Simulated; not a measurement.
# Trilayer PtTeSe: surface electronic structure

How far below the vacuum do the levels of trilayer PtTeSe lie, and where along the normal do they sit?

Method: DFT, PBEsol, plane-wave PAW, default files, scalar-relativistic, in the first sound run; inputs show where later runs differ.

### 1. Set-up

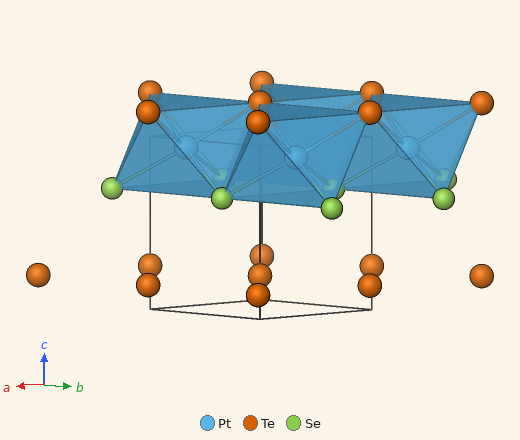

The starting structure, seen from a free direction (platinum blue, tellurium orange, selenium green). 2×2×1 cells are drawn. Bonds to atoms that aren't drawn are left out. Some periodic images of atoms are drawn too.

### 2. The crystal that the slab is cut from

The crystal itself, as given and without relaxation, is the reference for what the surface changes.

input.yaml

```yaml
crystal:
  lattice:
    - [3.9076674072, 0.0, 0.0]
    - [-1.9538337036, 3.3841392442, 0.0]
    - [0.0, 0.0, 5.34241448]
  atoms:
    - { symbol: Pt, position: [0.3333333333, 0.6666666667, 0.99248566] }
    - { symbol: Te, position: [0.0, 0.0, 0.25261467] }
    - { symbol: Se, position: [0.6666666667, 0.3333333333, 0.75489867] }
kpoints:
  mp_grid: { grid: [6, 6, 4] }
scf:
  occupations: { method: fermi_dirac, width: 0.05 }
  n_extra_bands: 4
hamiltonian:
  xc: pbesol
  pseudopotentials: { kind: paw }
output:
  forces: true
  stress: true
```

On the command line:

```sh
$ dft run input.yaml --threads 4 --pin off --max-ram 14336MiB --backend cpu --events-out ev --progress --plain --runs-dir out
```

Numbers of over 12 decimals in the logs are rounded to 6 here.

What it wrote:

```text
scf.n_extra_bands = 4 over 25 filled bands (N_el = 50.0): the run solves 29 bands
Engine: dft, aarch64-unknown-linux-gnu
Pseudopotentials: kind: paw
Pseudopotential: Pt, paw, valence charge 18, recommended cutoff 420 eV (normal), Pt.paw
Pseudopotential: Te, paw, valence charge 16, recommended cutoff 420 eV (normal), Te.paw
Pseudopotential: Se, paw, valence charge 16, recommended cutoff 420 eV (normal), Se.paw
Functional definition: PBEsol
  exchange = pbesol_x
  correlation = pbesol_c
Crystal: 3 atoms, lattice volume = 70.649 Å³
Basis set: ecut = 420 eV, 1397 PW (Γ), exchange–correlation on 54×54×72 points (8 copies of the dense FFT grid, shifted against one another)
Bands: 29, of which v1, the nominal top of the filled ones, is band 25 counted from 1 (24 counted from 0)
Symmetry: 6 space group operations
Space group: P3m1 (ITA 156), of the structure as read, at distance tolerance 4.1e-5 Å
k-points: 24 of 144 (time reversal used)
Non-local potential: Pt, projectors of the file, l = 0: 3, l = 1: 2, l = 2: 2, l = 3: 1
Non-local potential: Te, projectors of the file, l = 0: 2, l = 1: 2, l = 2: 2, l = 3: 2
Non-local potential: Se, projectors of the file, l = 0: 2, l = 1: 2, l = 2: 3, l = 3: 1
PAW form: soft (Blöchl's): semilocal exchange-correlation on the pseudo side does not see the compensation charge
PAW frozen core: Pt, regenerated for the run's functional, and the local potential with it (the file was generated under x = pbe(κ = 0.804, μ = 0.219515), c = pbe(β = 0.066725))
PAW frozen core: Te, regenerated for the run's functional, and the local potential with it (the file was generated under x = pbe(κ = 0.804, μ = 0.219515), c = pbe(β = 0.066725))
PAW frozen core: Se, regenerated for the run's functional, and the local potential with it (the file was generated under x = pbe(κ = 0.804, μ = 0.219515), c = pbe(β = 0.066725))
PAW one-centre angular grid: Pt, 590 points (default); XC on 64 Gauss nodes
PAW one-centre angular grid: Te, 590 points (default); XC on 64 Gauss nodes
PAW one-centre angular grid: Se, 590 points (default); XC on 64 Gauss nodes
Initial density: superposition of atomic densities (neutral atoms: chi_scale 0, normalization atom), corrected by the library's trained network
Initial wavefunctions: pseudopotential atomic-orbital guess
Functional: x = pbesol(κ = 0.804, μ = 0.123457), c = pbesol(β = 0.046)
SCF iter   1: F=—  HF=-24710.694881 eV  |F-HF|=—  |Δ(HF+E_count)|=         —  Δρ=3.86e-3  dr2=1.07e-2  ethr=1.77e-3  ⟨swp⟩=6.2  Hψ=2922  notcnv=0
preconditioner: auto → LDOS  [metal: Δε(μ)=0.109 eV  Ē_g=8.480 eV  σ=0.050 eV  W_gap=0.45  n_scr=22 (ndim 8)  ℏωp=20.7 eV  f_vac=0.031  D(μ)=0.78/eV (n_scr^D=2)  β→1.0]
SCF iter   2: F=—  HF=-24710.695473 eV  |F-HF|=—  |Δ(HF+E_count)|=   5.92e-4  Δρ=3.21e-3  dr2=8.84e-3  ethr=2.13e-5  ⟨swp⟩=2.0  Hψ=1560  notcnv=0
SCF iter   3: F=—  HF=-24710.692643 eV  |F-HF|=—  |Δ(HF+E_count)|=   2.83e-3  Δρ=3.29e-4  dr2=1.10e-4  ethr=1.77e-5  ⟨swp⟩=2.4  Hψ=1345  notcnv=0
SCF iter   4: F=—  HF=-24710.692653 eV  |F-HF|=—  |Δ(HF+E_count)|=   9.87e-6  Δρ=1.23e-4  dr2=2.35e-5  ethr=2.20e-7  ⟨swp⟩=2.0  Hψ=1105  notcnv=0
SCF iter   5: F=—  HF=-24710.692634 eV  |F-HF|=—  |Δ(HF+E_count)|=   1.93e-5  Δρ=2.60e-5  dr2=4.16e-7  ethr=4.70e-8  ⟨swp⟩=2.0  Hψ=917  notcnv=0
SCF iter   6: F=-24710.692634 eV  HF=-24710.692634 eV  |F-HF|=2.06e-9  |Δ(HF+E_count)|=   2.24e-7  Δρ=8.06e-6  dr2=5.25e-8  ethr=2.00e-10  ⟨swp⟩=5.0  Hψ=2551  notcnv=0
SCF 1 converged in 6 iterations: F = -24710.692634 eV  dr2 = 5.25e-8
  greatest PAW one-centre occupation: 1.000 electrons in one spin orbital (limit 2), on the Pt atom at site 0 (counted from 0), in its partial waves of l = 0
SCF converged after 6 iterations
Free energy (F): -24710.692634 eV
Harris-Foulkes:  -24710.692634 eV  (|F-HF|=2.06e-9)
Internal energy: -24710.685740 eV  (E = F + TS)
E sigma→0 (E₀):  -24710.689187 eV
Entropy (-TS):   -0.006894 eV (-2.298 meV/atom)
Fermi energy:    12.465341 eV
--- Per-component energies (eV) ---
  E_band       = -876.271008
  E_kinetic    = 936.683139
  E_local      = -5923.993239  (includes V_loc(G=0)·N_el)
  E_nonlocal   = -697.071636
  E_hartree    = 2884.220203
  E_xc         = -486.999356
  E_vxc        = -504.654249  (∫ρ·V_xc dr)
  E_paw        = -15769.982474  (= ΣΔE_a)
  E_vpaw       = -455.672139  (= ΣTr[D̂ρ^β])
  E_aug_tail   = -0.000589  (compensation charges beyond the density's cutoff)
  E_ewald      = -5655.212035
  E_core_change = 1.670247  (= ΣΔE_core)
  E_smearing   = -0.006894  (= −TS)
  E_closure    = -0.000000  (closes the sum)
  Σ components = -24710.692634   (vs F -24710.692634, Δ=0.00e0)
--- Forces (eV/Å), atoms counted from 1 ---
  atom   1  Pt     0.00000000     0.00000000    -0.08697341
  atom   2  Te    -0.00000000    -0.00000000     0.01898091
  atom   3  Se    -0.00000000     0.00000000     0.06797990
  max |Σ_I F_I| component: 1.26e-5 eV/Å
--- Stress (GPa, compression-positive) ---
       -2.061708       0.000000       0.000000
       -0.000000      -2.061708      -0.000000
        0.000000      -0.000000      -3.107132
  P = ⅓ Tr σ = -2.4102 GPa (-24.102 kbar)
```

It took 1.6 s on 4 threads of Arm Neoverse V2, shared host; peak memory 0.36 GiB; 4.2 s of CPU time.

In the SCF lines HF is the Harris–Foulkes energy and dr2 the Hartree energy of the density residual, in eV; the loop may stop once dr2 is under the threshold and the program's other checks hold. Hψ counts applications of the Hamiltonian.

This step gave:

| Quantity | Value |
| --- | --- |
| free energy | -24710.6926 eV |
| energy at zero smearing | -24710.6892 eV |
| smearing term TS | 0.006894 eV |
| Fermi energy | 12.47 eV |
| symmetry operations | 6 |
| pressure | -2.410 GPa |

At -2.4 GPa the cell is away from the equilibrium volume of this level: left free, it would shrink.

### 3. Relaxing the atoms

System of this step: TePtSe. The cell holds 9 atoms: 3 Te, 3 Pt and 3 Se. Its edges and angles: a = 3.908 Å, b = 3.908 Å, c = 28.344 Å, α = 90.0°, β = 90.0°, γ = 120.0°. It derives from TePtSe. How the cell was made: sheets cut from a layered crystal; 3 sheets. Regions: L1, 1 atom (1 Te); L2, 1 atom (1 Pt); L3, 1 atom (1 Se); mid, 1 atom (1 Pt); rest, 5 atoms (2 Te, 2 Se and 1 Pt). Vacuum lies along c.

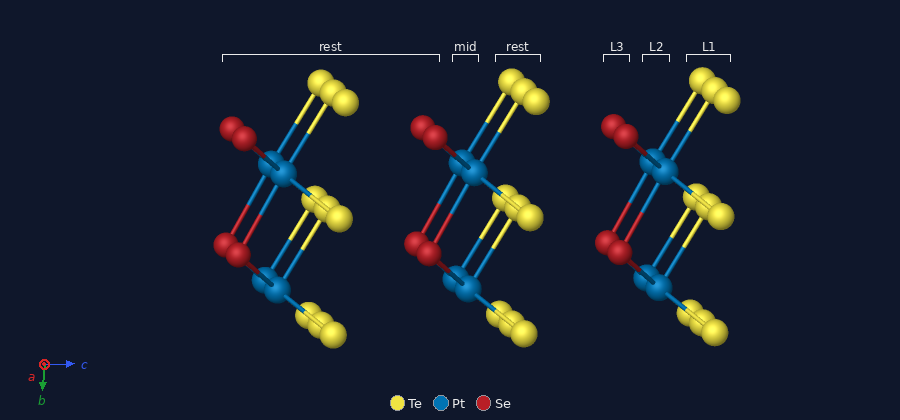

The cell of this step (tellurium yellow, platinum blue, selenium red). Bonds to atoms that aren't drawn are left out. 2×2×1 cells are drawn. Some periodic images of atoms are drawn too.

Levels and vacuum steps follow bond lengths, so the atoms are relaxed first. A dipole correction cancels the field between unlike faces. A dispersion term is on, which sets the spacing of the sheets.

input.yaml

```yaml
crystal:
  lattice:
    - [3.907667407, 0.0, 0.0]
    - [-1.953833704, 3.384139244, 0.0]
    - [0.0, 0.0, 28.3438341253]
  atoms:
    - { symbol: Te, position: [0.0, 0.0, 0.735392186] }
    - { symbol: Pt, position: [0.333333333, 0.666666667, 0.686361522] }
    - { symbol: Se, position: [0.666666667, 0.333333333, 0.641579713] }
    - { symbol: Te, position: [0.0, 0.0, 0.546906236] }
    - { symbol: Pt, position: [0.333333333, 0.666666667, 0.497875573] }
    - { symbol: Se, position: [0.666666667, 0.333333333, 0.453093764] }
    - { symbol: Te, position: [0.0, 0.0, 0.358420287] }
    - { symbol: Pt, position: [0.333333333, 0.666666667, 0.309389624] }
    - { symbol: Se, position: [0.666666667, 0.333333333, 0.264607814] }
kpoints:
  mp_grid: { grid: [12, 12, 1] }
scf:
  occupations: { method: fermi_dirac, width: 0.05 }
  n_extra_bands: 9
hamiltonian:
  xc: pbesol
  pseudopotentials: { kind: paw }
  dispersion: d3bj
output:
  forces: true
  write_potential: true
  volumetric_format: []
efield:
  axis: 3
  dipole_correction: true
relax:
  f_tol: 0.03
  max_steps: 45
```

What it wrote:

```text
[...]
Crystal: 9 atoms, lattice volume = 374.821 Å³
Basis set: ecut = 420 eV, 7427 PW (Γ), exchange–correlation on 54×54×384 points (8 copies of the dense FFT grid, shifted against one another)
Bands: 84, of which v1, the nominal top of the filled ones, is band 75 counted from 1 (74 counted from 0)
Symmetry: 6 space group operations
[...]
k-points: 19 of 144 (time reversal used)
[...]
SCF iter   1: F=—  HF=-74135.237508 eV  |F-HF|=—  |Δ(HF+E_count)|=         —  Δρ=3.19e-3  dr2=8.46e-2  ethr=1.77e-3  p=0.069 e·Å  D=3.34e-2 V/Å  ΔV_dip=-0.95 eV  dr2_dipole=2.55e-2  V_vac-E_F(+/−)=4.25/5.19 eV  ⟨swp⟩=8.2  Hψ=6554  notcnv=0
efield: sawtooth ramp at fractional position 0.9500 (placed from the atoms, in the widest stretch of the axis that holds none; the zero of the levels goes with the place), width 0.1000; the density the first Hamiltonian is built on has a dipole p = 0.069 e·Å; the dipole correction subtracts the counter field D = 3.34e-2 V/Å, which shifts the + side's vacuum level by -0.95 eV against the − side's; the planar-averaged density in the ramp window peaks in size at 4.3e-5 e/Å³
[...]
SCF iter   2: F=—  HF=-74135.237377 eV  |F-HF|=—  |Δ(HF+E_count)|=   1.31e-4  Δρ=2.91e-3  dr2=6.33e-2  ethr=5.64e-5  p=0.067 e·Å  D=3.24e-2 V/Å  ΔV_dip=-0.92 eV  dr2_dipole=7.87e-3  V_vac-E_F(+/−)=4.22/5.14 eV  ⟨swp⟩=2.5  Hψ=3449  notcnv=0  defer=25
[...]
SCF iter   6: F=-74135.223039 eV  HF=-74135.223054 eV  |F-HF|=1.41e-5  |Δ(HF+E_count)|=   1.27e-6  Δρ=2.45e-5  dr2=1.25e-5  ethr=1.50e-8  p=0.071 e·Å  D=3.44e-2 V/Å  ΔV_dip=-0.97 eV  dr2_dipole=5.98e-6  V_vac-E_F(+/−)=4.21/5.19 eV  ⟨swp⟩=12.0  Hψ=14935  notcnv=0
SCF 1 converged in 6 iterations: F = -74135.223039 eV  dr2 = 1.25e-5
[...]
relax step   1: F+E_penalty+E_count = -74135.22303942 eV  Δ(F+E_penalty+E_count) = +0.000e0 eV  max|allowed force component| = 3.490e-1 eV/Å  Δτ_max = 0.0000 Å  (6 SCF iters, dr2 threshold 2.25e-5 eV, accepted)
[...]
iter 1 solved again at ethr=1.49e-4 eV; its pass at ethr=3.10e-3 eV (dr2=2.23e-1 eV) is discarded
SCF iter   1: F=—  HF=-74135.370456 eV  |F-HF|=—  |Δ(HF+E_count)|=         —  Δρ=1.43e-2  dr2=2.22e-1  ethr=1.49e-4  p=0.071 e·Å  D=3.44e-2 V/Å  ΔV_dip=-0.97 eV  dr2_dipole=6.19e-3  V_vac-E_F(+/−)=4.14/5.11 eV  ⟨swp⟩=1.8  Hψ=6235  notcnv=0  defer=23
efield: sawtooth ramp at fractional position 0.9500 (handed on by an earlier solve), width 0.1000; the density the first Hamiltonian is built on has a dipole p = 0.071 e·Å; the dipole correction subtracts the counter field D = 3.44e-2 V/Å, which shifts the + side's vacuum level by -0.97 eV against the − side's; the planar-averaged density in the ramp window peaks in size at 5.2e-6 e/Å³
[...]
SCF iter   2: F=—  HF=-74135.362667 eV  |F-HF|=—  |Δ(HF+E_count)|=   7.79e-3  Δρ=3.71e-3  dr2=9.73e-2  ethr=1.48e-4  p=0.069 e·Å  D=3.35e-2 V/Å  ΔV_dip=-0.95 eV  dr2_dipole=5.25e-5  V_vac-E_F(+/−)=4.19/5.14 eV  ⟨swp⟩=2.9  Hψ=3113  notcnv=0  defer=23
[...]
SCF iter   7: F=-74135.337938 eV  HF=-74135.337938 eV  |F-HF|=8.42e-8  |Δ(HF+E_count)|=   7.99e-7  Δρ=1.10e-5  dr2=8.04e-7  ethr=5.07e-9  p=0.066 e·Å  D=3.18e-2 V/Å  ΔV_dip=-0.90 eV  dr2_dipole=2.07e-7  V_vac-E_F(+/−)=4.19/5.09 eV  ⟨swp⟩=11.0  Hψ=14206  notcnv=0
SCF 2 converged in 7 iterations: F = -74135.337938 eV  dr2 = 8.04e-7
relax step   2: F+E_penalty+E_count = -74135.33793754 eV  Δ(F+E_penalty+E_count) = -1.149e-1 eV  max|allowed force component| = 7.531e-1 eV/Å  Δτ_max = 0.1944 Å  (7 SCF iters, dr2 threshold 7.61e-6 eV, accepted)
SCF iter   1: F=—  HF=-74135.520385 eV  |F-HF|=—  |Δ(HF+E_count)|=         —  Δρ=1.37e-2  dr2=1.98e-1  ethr=1.66e-3  p=0.066 e·Å  D=3.18e-2 V/Å  ΔV_dip=-0.90 eV  dr2_dipole=6.54e-3  V_vac-E_F(+/−)=4.20/5.10 eV  ⟨swp⟩=5.4  Hψ=4279  notcnv=0  defer=5
[...]
SCF iter   6: F=-74135.483175 eV  HF=-74135.483176 eV  |F-HF|=1.17e-6  |Δ(HF+E_count)|=   1.09e-5  Δρ=2.99e-5  dr2=4.73e-6  ethr=2.36e-8  p=0.069 e·Å  D=3.34e-2 V/Å  ΔV_dip=-0.95 eV  dr2_dipole=2.67e-7  V_vac-E_F(+/−)=4.21/5.15 eV  ⟨swp⟩=12.4  Hψ=15953  notcnv=0
SCF 3 converged in 6 iterations: F = -74135.483175 eV  dr2 = 4.73e-6
relax step   3: F+E_penalty+E_count = -74135.48317463 eV  Δ(F+E_penalty+E_count) = -1.452e-1 eV  max|allowed force component| = 2.026e-1 eV/Å  Δτ_max = 0.1944 Å  (6 SCF iters, dr2 threshold 3.54e-5 eV, accepted)
[...]
relax step   4: F+E_penalty+E_count = -74135.58354914 eV  Δ(F+E_penalty+E_count) = -1.004e-1 eV  max|allowed force component| = 1.373e-1 eV/Å  Δτ_max = 0.1902 Å  (7 SCF iters, dr2 threshold 2.97e-6 eV, accepted)
[...]
relax step   5: F+E_penalty+E_count = -74135.61042140 eV  Δ(F+E_penalty+E_count) = -2.687e-2 eV  max|allowed force component| = 6.999e-2 eV/Å  Δτ_max = 0.1385 Å  (7 SCF iters, dr2 threshold 1.36e-6 eV, accepted)
[...]
relax step   6: F+E_penalty+E_count = -74135.61094662 eV  Δ(F+E_penalty+E_count) = -5.252e-4 eV  max|allowed force component| = 8.141e-3 eV/Å  Δτ_max = 0.0066 Å  (5 SCF iters, dr2 threshold 1.27e-6 eV, accepted)
[...]
SCF iter   3: F=-74135.610947 eV  HF=-74135.610947 eV  |F-HF|=4.96e-9  |Δ(HF+E_count)|=   5.25e-8  Δρ=8.83e-7  dr2=1.34e-8  ethr=6.67e-11  p=0.071 e·Å  D=3.44e-2 V/Å  ΔV_dip=-0.97 eV  dr2_dipole=1.61e-10  V_vac-E_F(+/−)=4.21/5.18 eV  ⟨swp⟩=8.3  Hψ=11693  notcnv=0
SCF 7 converged in 3 iterations: F = -74135.610947 eV  dr2 = 1.34e-8
relax step   7: F+E_penalty+E_count = -74135.61094692 eV  Δ(F+E_penalty+E_count) = -2.970e-7 eV  max|allowed force component| = 8.080e-3 eV/Å  Δτ_max = 0.0000 Å  (3 SCF iters, accepted)
NSCF: frozen V_eff on 19 k-points
the band table was solved once a step of the walk had ended and its energy, with any forces and stress, was formed, with the checks that follow a solve (7328 applications of the Hamiltonian). They found nothing against the state; the energy, forces and stress were not computed again (output.eigenvalues in the input reference)
WARN: The output density's exchange-correlation potential varies sharply where the density is thin. Do not read a vacuum level from v_tot or v_xc, or from such a field of the output density. On a cell that repeats whose density bears no net charge and no dipole along the vacuum's axis use v_es (v_loc + v_h of the components); under efield.dipole_correction with no amplitude use v_es + v_field, which holds any externa [...]
SCF converged after 3 iterations
Free energy (F): -74135.610947 eV
[...]
Internal energy: -74135.587503 eV  (E = F + TS)
E sigma→0 (E₀):  -74135.599225 eV
Entropy (-TS):   -0.023444 eV (-2.605 meV/atom)
Fermi energy:    4.994877 eV
Dipole field:    D = 0.034342 V/Å  (p = 0.071136 e·Å, saw-weighted, corrected)
Work function:   Φ+ = 4.2072 eV   Φ− = 5.1806 eV
Levels:          The Fermi level and band energies are counted from a zero that moves with the ramp; work functions are not
[...]
--- Forces (eV/Å), atoms counted from 1 ---
  atom   1  Te    -0.00000000    -0.00000000    -0.00062605
  atom   2  Pt    -0.00000000    -0.00000000    -0.00125955
  atom   3  Se    -0.00000000     0.00000000     0.00160572
  atom   4  Te    -0.00000000     0.00000000    -0.00202699
  atom   5  Pt    -0.00000000     0.00000000    -0.00531466
  atom   6  Se    -0.00000000     0.00000000     0.00808124
  atom   7  Te    -0.00000000     0.00000000    -0.00376884
  atom   8  Pt    -0.00000000    -0.00000000     0.00308647
  atom   9  Se     0.00000000     0.00000000     0.00023439
  max |Σ_I F_I| component: 1.17e-5 eV/Å
--- Band table (eV; the first three rows and the last of 19) ---
  k-point 0: bands = [... 71 lower, 4.3464, 4.3464, 4.4585, 5.6531, 6.2208, 6.2208, 6.8854, 6.8854, ... 5 higher]
  k-point 1: bands = [... 71 lower, 4.2245, 4.3278, 4.9154, 5.3529, 6.0754, 6.1941, 6.4354, 6.7993, ... 5 higher]
  k-point 2: bands = [... 71 lower, 4.1613, 4.2049, 4.3283, 5.0330, 5.8359, 5.8452, 6.0353, 6.6365, ... 5 higher]
  k-point 18: bands = [... 71 lower, 2.7846, 2.9150, 3.1713, 3.3531, 4.7013, 5.5475, 5.8511, 6.4763, ... 5 higher]
--- Relaxed structure (7 steps of the walk, 7 accepted, 0 SCFs on fresh bases) ---
  F+E_penalty+E_count = -74135.61094692 eV   max|allowed force component| = 8.080e-3 eV/Å
  atoms:
    - { symbol: Te, position: [-5.834723926267989e-18, 0, 0.713656] }
    - { symbol: Pt, position: [0.333333, 0.666667, 0.664805] }
    - { symbol: Se, position: [0.666667, 0.333333, 0.621973] }
    - { symbol: Te, position: [-3.861621527036874e-19, 0, 0.545468] }
    - { symbol: Pt, position: [0.333333, 0.666667, 0.497555] }
    - { symbol: Se, position: [0.666667, 0.333333, 0.454788] }
    - { symbol: Te, position: [5.147822446554821e-18, 0, 0.377598] }
    - { symbol: Pt, position: [0.333333, 0.666667, 0.330667] }
    - { symbol: Se, position: [0.666667, 0.333333, 0.287118] }
```

Run time: 94 s. Hardware: 4 threads; peak memory 1.2 GiB; 6.2 min of CPU time.

Relaxation path:

```
step  energy less that of the first step (eV)  largest force component (eV/Å)
   1                                   0.0000                          0.3490
   2                                  -0.1149                          0.7531
   3                                  -0.2601                          0.2026
   4                                  -0.3605                          0.1373
   5                                  -0.3874                          0.0700
   6                                  -0.3879                          0.0081
   7                                  -0.3879                          0.0081
```

Forces are held to the 6 operations that the run works with; a distortion that breaks them can't arise in this run.

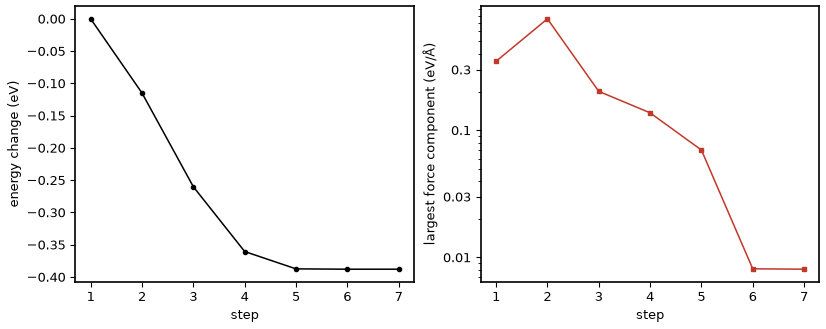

Energy and largest force along the relaxation.

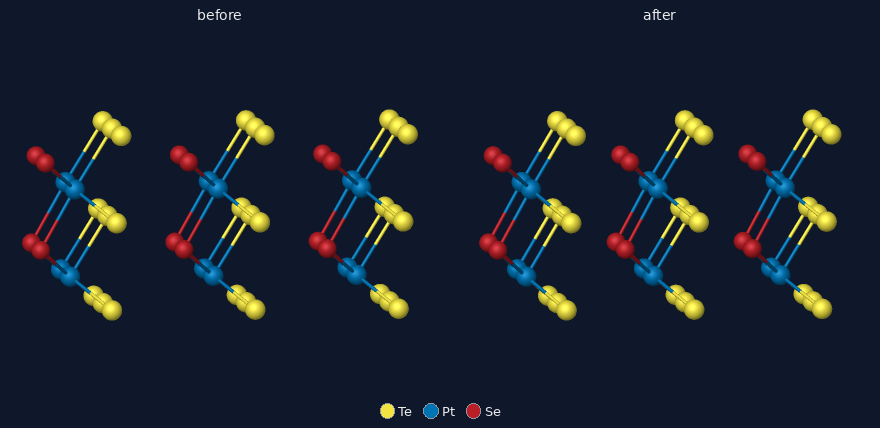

The structure before and after the relaxation, drawn at the same scale. Bonds to atoms that aren't drawn are left out.

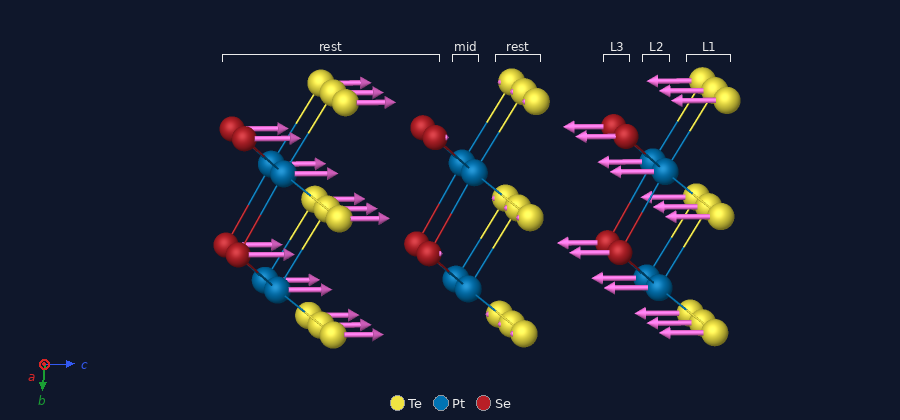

Displacements in the relaxation, exaggerated; the longest in the cell stands for 0.64 Å. Bonds to atoms that aren't drawn are left out. 2×2×1 cells are drawn. Some periodic images of atoms are drawn too.

The atoms that moved most (Å):

```
atom     dx     dy      dz  length
 Se9  0.000  0.000   0.638   0.638
 Te1  0.000  0.000  -0.616   0.616
 Pt2  0.000  0.000  -0.611   0.611
 Pt8  0.000  0.000   0.603   0.603
 Se3  0.000  0.000  -0.556   0.556
 Te7  0.000  0.000   0.544   0.544
 Se6  0.000  0.000   0.048   0.048
 Te4  0.000  0.000  -0.041   0.041
```

This step gave:

```
free energy               : -74135.6109 eV
energy at zero smearing   : -74135.5992 eV
smearing term TS          : 0.02344 eV
Fermi energy              : 4.995 eV
work function, upper face : 4.207 eV
work function, lower face : 5.181 eV
```

Moves this large partly reflect the lattice, which isn't this functional's own: the parent crystal stands at -2.4 GPa.

(Part 1 of 3 ends here.)

[Logs are printed without paths, hosts, clocks, repeated set-up lines and the standing remarks that a program may print on its own settings, such as how far it seeks lower states.]

[Hosts, paths, dates, database ids (printed as entryN), source tags and the programs' standing remarks are cut or masked in the printed files.]

[Maps of the electrostatic potential energy from the program leave out the sawtooth potential of an applied field or a dipole correction, so their vacuum need not be flat; work functions include it.]
